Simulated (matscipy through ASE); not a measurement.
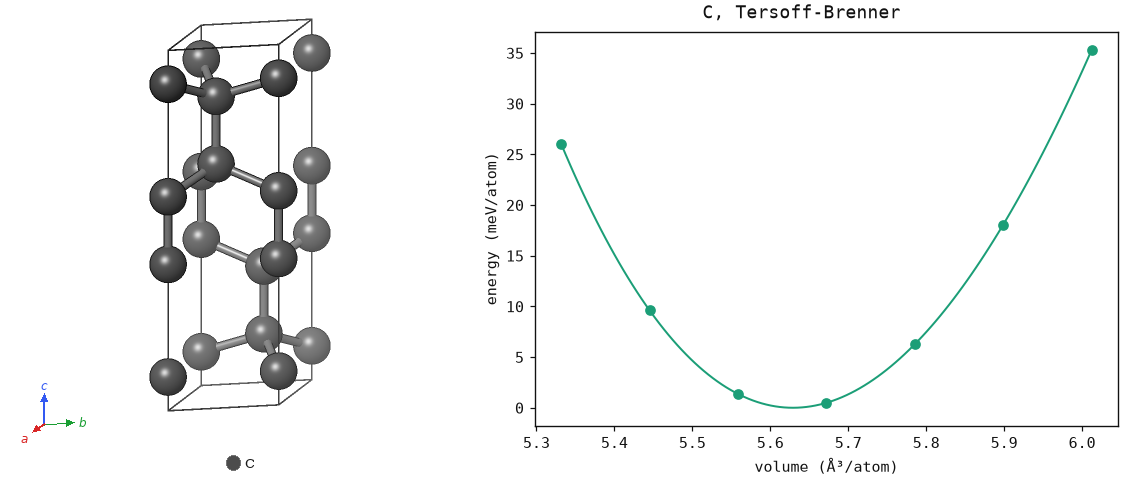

Method: interatomic potential or force field; energies at scaled volumes of the given cell, shape and fractions fixed unless a setting frees them, counted from the fit's minimum, third-order Birch-Murnaghan fit (matscipy through ASE ASE 3.29.0, matscipy 1.3.0).

method Tersoff-Brenner; potentials Albe_PRB_65_195124_PtC.

Starting cell:
```cif
data_structure
_symmetry_space_group_name_H-M 'P 1'
_symmetry_Int_Tables_number 1
_cell_length_a 2.5221
_cell_length_b 2.5221
_cell_length_c 8.2371
_cell_angle_alpha 90.000
_cell_angle_beta 90.000
_cell_angle_gamma 120.000
_cell_volume 45.38
loop_
_atom_site_label
_atom_site_type_symbol
_atom_site_fract_x
_atom_site_fract_y
_atom_site_fract_z
_atom_site_occupancy
C1 C 0.66667 0.33333 0.84375 1
C2 C 0.33333 0.66667 0.34375 1
C3 C 0.66667 0.33333 0.65625 1
C4 C 0.33333 0.66667 0.15625 1
C5 C 0.00000 0.00000 0.90625 1
C6 C 0.00000 0.00000 0.40625 1
C7 C 0.00000 0.00000 0.59375 1
C8 C 0.00000 0.00000 0.09375 1
```

Figure. Energy against volume for C, space group P6_3/mmc (No. 194). The conventional cell is drawn beside the plot.

A third-order Birch–Murnaghan fit gives V0 = 5.63 Å³/atom, B0 = 484 GPa and B′ = 4.1. The energy is 26.03 meV/atom at volume 5.3317 Å³/atom and 35.30 meV/atom at 6.0124 Å³/atom; the lowest computed point is at volume 5.6720 Å³/atom (0.49 meV/atom), in a single well.

Keep in mind: shape and atomic fractions are frozen while scaling, which makes layered, chain and framework solids too stiff.

The calculation behind this took 1.6 s of wall time on one thread of Arm Neoverse N1. The host was shared with other jobs, which can slow a run.
